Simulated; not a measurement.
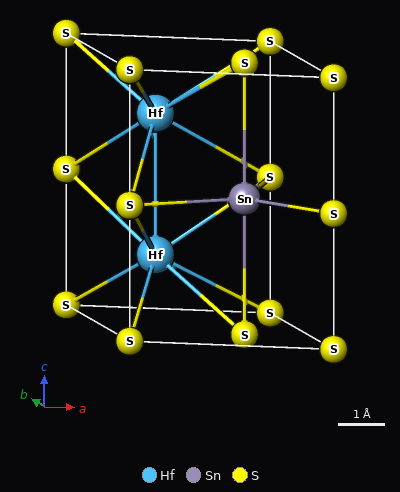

Fig. 1: The structure as given in the input (ball-and-stick view of the cell of the calculation, seen slightly off an axis). An atom can appear more than once, as a periodic image.

## Run report: Hf₂SnS₃, single-point calculation

Hf₂SnS₃ (P-6m2, 6 atoms in the cell), computed with DFT, PBE, dispersion d3bj, plane waves, PAW, no spin polarisation.

The structure was made by a generator, so it may or may not be a known phase.

Input:
```yaml
crystal:
  lattice:
    - [4.6368443458, 0.0, 0.0]
    - [-2.3184221729, 4.0156249968, 0.0]
    - [0.0, 0.0, 6.138306934]
  atoms:
    - { symbol: Hf, position: [0.3333333333, 0.6666666667, 0.7604944478] }
    - { symbol: Hf, position: [0.3333333333, 0.6666666667, 0.2395055522] }
    - { symbol: Sn, position: [0.6666666667, 0.3333333333, 0.5] }
    - { symbol: S, position: [0.6666666667, 0.3333333333, 0.0] }
    - { symbol: S, position: [0.0, 0.0, 0.5] }
    - { symbol: S, position: [0.0, 0.0, 0.0] }
basis:
  ecutwfc: 420
kpoints:
  mp_grid: { grid: [12, 12, 6] }
hamiltonian:
  xc: pbe
  dispersion: d3bj
scf:
  occupations: { method: gaussian, width: 0.1 }
output:
  forces: true
  eigenvalues: true
  stress: true
```

Machine: 1 thread of Arm Neoverse V1, 24 GiB of memory available, shared host.

Command:
```bash
dft run input.yaml --threads 1 --pin off --max-ram 2560MiB --backend cpu --events-out ev --progress --plain --runs-dir out
```

What the program printed:
```
Engine: dft, aarch64-unknown-linux-gnu
Pseudopotentials: kind: paw
Pseudopotential: Hf, paw, valence charge 26, recommended cutoff 420 eV (normal), Hf.paw
Pseudopotential: Sn, paw, valence charge 14, recommended cutoff 420 eV (normal), Sn.paw
Pseudopotential: S, paw, valence charge 6, recommended cutoff 420 eV (normal), S.paw
Functional definition: PBE
  parameter kappa = 0.804
  parameter beta = 0.06672455060314922
  exchange = pbe_x(kappa = kappa, mu = beta*pi^2/3)
  correlation = pbe_c(beta = beta)
Crystal: 6 atoms, lattice volume = 114.294 Å³
Basis set: ecut = 420 eV, 2235 PW (Γ), exchange–correlation on 64×64×90 points (8 copies of the dense FFT grid, shifted against one another)
Bands: 51, of which v1, the nominal top of the filled ones, is band 42 counted from 1 (41 counted from 0)
Symmetry: 12 space group operations
Space group: P-6m2 (ITA 187), of the structure as read, at distance tolerance 4.9e-5 Å
k-points: 76 of 864 (time reversal used)
Non-local potential: Hf, projectors of the file, l = 0: 3, l = 1: 2, l = 2: 2, l = 3: 3
Non-local potential: Sn, projectors of the file, l = 0: 2, l = 1: 2, l = 2: 2, l = 3: 2
Non-local potential: S, projectors of the file, l = 0: 2, l = 1: 2, l = 2: 2
PAW form: soft (Blöchl's): semilocal exchange-correlation on the pseudo side does not see the compensation charge
PAW one-centre angular grid: Hf, 590 points (default); XC on 64 Gauss nodes
PAW one-centre angular grid: Sn, 590 points (default); XC on 64 Gauss nodes
PAW one-centre angular grid: S, 110 points (default); XC on 64 Gauss nodes
Initial density: superposition of atomic densities (neutral atoms: chi_scale 0, normalization atom), corrected by the library's trained network
Initial wavefunctions: pseudopotential atomic-orbital guess
Functional: x = pbe(κ = 0.804, μ = 0.2195149727645171), c = pbe(β = 0.06672455060314922)
SCF iter   1: F=—  HF=-40175.686696 eV  |F-HF|=—  |Δ(HF+E_count)|=         —  Δρ=5.75e-3  dr2=1.68e-1  ethr=1.77e-3  ⟨swp⟩=6.0  Hψ=13485  notcnv=0  defer=3
preconditioner: auto → Kerker (q_TF=auto, 2.592 Å⁻¹)  [metal: Δε(μ)=0.030 eV  Ē_g=12.989 eV  σ=0.100 eV  W_gap=0.17  n_scr=34 (ndim 8)  ℏωp=28.6 eV  f_vac=0.000  D(μ)=3.14/eV (n_scr^D=22)]
SCF iter   2: F=—  HF=-40175.670105 eV  |F-HF|=—  |Δ(HF+E_count)|=   1.66e-2  Δρ=3.13e-3  dr2=5.47e-2  ethr=2.00e-4  ⟨swp⟩=1.1  Hψ=4491  notcnv=0  defer=4
SCF iter   3: F=—  HF=-40175.661525 eV  |F-HF|=—  |Δ(HF+E_count)|=   8.58e-3  Δρ=8.45e-4  dr2=2.81e-3  ethr=6.51e-5  ⟨swp⟩=2.0  Hψ=4479  notcnv=0  defer=4
SCF iter   4: F=—  HF=-40175.661113 eV  |F-HF|=—  |Δ(HF+E_count)|=   4.12e-4  Δρ=3.65e-4  dr2=1.82e-4  ethr=3.34e-6  ⟨swp⟩=2.0  Hψ=5744  notcnv=0  defer=4
SCF iter   5: F=—  HF=-40175.661006 eV  |F-HF|=—  |Δ(HF+E_count)|=   1.07e-4  Δρ=2.00e-4  dr2=4.93e-5  ethr=2.16e-7  ⟨swp⟩=2.1  Hψ=6902  notcnv=0  defer=4
SCF iter   6: F=—  HF=-40175.660986 eV  |F-HF|=—  |Δ(HF+E_count)|=   2.03e-5  Δρ=6.74e-5  dr2=6.05e-6  ethr=5.86e-8  ⟨swp⟩=2.0  Hψ=6908  notcnv=0  defer=33
SCF iter   7: F=—  HF=-40175.660985 eV  |F-HF|=—  |Δ(HF+E_count)|=   3.75e-7  Δρ=1.49e-5  dr2=3.03e-7  ethr=7.20e-9  ⟨swp⟩=2.0  Hψ=5634  notcnv=0  defer=33
SCF iter   8: F=-40175.660985 eV  HF=-40175.660985 eV  |F-HF|=1.38e-9  |Δ(HF+E_count)|=   9.12e-9  Δρ=3.82e-6  dr2=1.79e-8  ethr=1.19e-10  ⟨swp⟩=9.8  Hψ=17238  notcnv=0
SCF 1 converged in 8 iterations: F = -40175.660985 eV  dr2 = 1.79e-8
  greatest PAW one-centre occupation: 0.998 electrons in one spin orbital (limit 2), on the Hf atom at site 0 (counted from 0), in its partial waves of l = 3
```

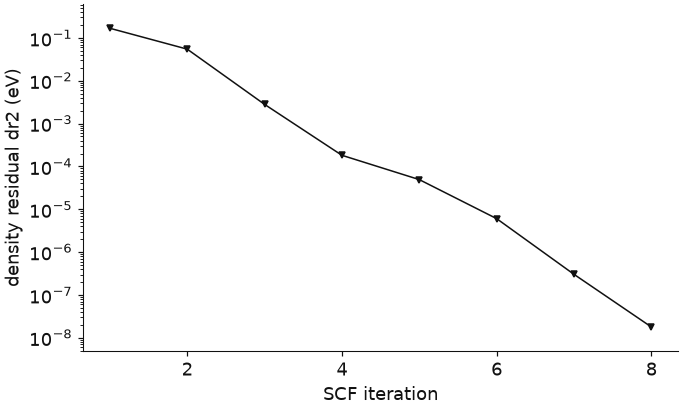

Fig. 2: Convergence of the self-consistent field: density residual dr2 against the SCF iteration. The residual falls at every step.

```
SCF converged after 8 iterations
Free energy (F): -40175.660985 eV
Harris-Foulkes:  -40175.660985 eV  (|F-HF|=1.38e-9)
Internal energy: -40175.643286 eV  (E = F + TS)
E sigma→0 (E₀):  -40175.652136 eV
Entropy (-TS):   -0.017699 eV (-2.950 meV/atom)
Fermi energy:    14.921681 eV
--- Per-component energies (eV) ---
  E_band       = -132.893459
  E_kinetic    = 1348.984477
  E_local      = -13388.714925  (includes V_loc(G=0)·N_el)
  E_nonlocal   = -2435.328116
  E_hartree    = 6372.621508
  E_xc         = -1272.195960
  E_vxc        = -889.032112  (∫ρ·V_xc dr)
  E_paw        = -19787.886446  (= ΣΔE_a)
  E_vpaw       = 2485.951340  (= ΣTr[D̂ρ^β])
  E_aug_tail   = 0.000002  (compensation charges beyond the density's cutoff)
  E_ewald      = -11010.564057
  E_disp       = -2.559770  (pairwise vdW)
  E_smearing   = -0.017699  (= −TS)
  E_closure    = 0.000000  (closes the sum)
  Σ components = -40175.660985   (vs F -40175.660985, Δ=0.00e0)
--- Forces (eV/Å), atoms counted from 1 ---
  atom   1  Hf     0.00000000    -0.00000000     0.01460552
  atom   2  Hf     0.00000000    -0.00000000    -0.01460552
  atom   3  Sn     0.00000000     0.00000000     0.00000000
  atom   4  S     -0.00000000    -0.00000000     0.00000000
  atom   5  S      0.00000000    -0.00000000     0.00000000
  atom   6  S      0.00000000     0.00000000     0.00000000
  max |Σ_I F_I| component: 2.04e-16 eV/Å
--- Stress (GPa, compression-positive) ---
       -3.561638       0.000000       0.000000
        0.000000      -3.561638       0.000000
        0.000000       0.000000      -3.806089
  P = ⅓ Tr σ = -3.6431 GPa (-36.431 kbar)
--- Band table (eV; the first three rows and the last of 76) ---
  k-point 0: bands = ["-48.1792", "-48.1453", "-16.9398", "-16.8843", "-16.8843", "-16.8170", "-16.8170", "-16.3461", "-6.5587", "-6.5418", "-6.5418", "-6.5398", "-6.5398", "-0.5581", "1.0407", "1.8002", "1.8094", "1.8148", "1.8161", "1.8297", "1.8297", "1.8470", "1.8470", "1.8624", "1.8624", "1.8912", "1.9028", "1.9028", "1.9280", "3.7870", "7.5211", "8.8187", "8.8187", "9.0149", "10.5990", "10.5990", "11.7295", "11.7295", "11.7932", "12.7548", "13.6873", "13.6873", "14.2486", "14.8077", "14.8077", "17.4112", "17.8288", "17.8288", "17.9805", "18.0559", "18.0559"]
  k-point 1: bands = ["-48.1775", "-48.1470", "-16.9072", "-16.8805", "-16.8805", "-16.8209", "-16.8209", "-16.3818", "-6.5582", "-6.5419", "-6.5419", "-6.5397", "-6.5397", "-0.4950", "0.9321", "1.7989", "1.8095", "1.8148", "1.8161", "1.8307", "1.8307", "1.8459", "1.8459", "1.8646", "1.8646", "1.8881", "1.9003", "1.9003", "1.9242", "3.7828", "7.6896", "8.8899", "8.8899", "9.0274", "10.4509", "10.4509", "11.7705", "11.7705", "11.9994", "12.9888", "13.5646", "13.5646", "13.7208", "15.1447", "15.1447", "17.1787", "17.7842", "17.7842", "17.8843", "17.8843", "18.0953"]
  k-point 2: bands = ["-48.1734", "-48.1511", "-16.8709", "-16.8709", "-16.8307", "-16.8307", "-16.8232", "-16.4720", "-6.5571", "-6.5419", "-6.5419", "-6.5397", "-6.5397", "-0.3346", "0.6822", "1.7971", "1.8093", "1.8151", "1.8158", "1.8335", "1.8335", "1.8430", "1.8430", "1.8705", "1.8705", "1.8866", "1.8939", "1.8939", "1.9153", "3.7780", "7.8889", "9.0791", "9.0791", "9.4308", "10.1175", "10.1175", "11.7067", "11.8728", "11.8728", "13.2235", "13.3732", "13.3732", "13.9763", "15.8767", "15.8767", "16.2522", "17.0077", "17.4046", "17.4046", "17.7074", "17.7074"]
  k-point 75: bands = ["-48.1706", "-48.1538", "-16.8722", "-16.8714", "-16.8454", "-16.8452", "-16.7553", "-16.5382", "-6.5503", "-6.5444", "-6.5419", "-6.5414", "-6.5289", "1.1364", "1.1418", "1.5254", "1.8113", "1.8122", "1.8122", "1.8131", "1.8409", "1.8497", "1.8515", "1.8573", "1.8752", "1.8819", "1.8861", "1.8878", "1.8896", "1.9074", "5.7800", "7.8648", "8.2821", "10.9269", "10.9843", "11.4749", "11.6845", "11.8530", "13.6909", "13.9676", "14.2371", "15.0395", "15.3216", "16.0472", "16.1241", "16.3767", "16.4810", "16.5221", "16.7686", "17.6561", "17.7517"]
```

Key numbers:

| quantity | value |
| --- | --- |
| outcome | converged |
| space group (tolerance 0.01 Å) | P-6m2 (187) |
| electrons treated | 84 |
| free energy | −40175.6610 eV |
| Fermi energy | 14.922 eV |
| gap on the k-point mesh | none (metallic) |
| pressure | −3.64 GPa |
| largest force (length of the vector) | 0.015 eV/Å |
| wall time | 50 s |
| peak memory | 0.56 GiB |

Settings chosen away from the usual ones: hamiltonian.dispersion set to d3bj. Spin–orbit coupling is left out, which matters for Hf.
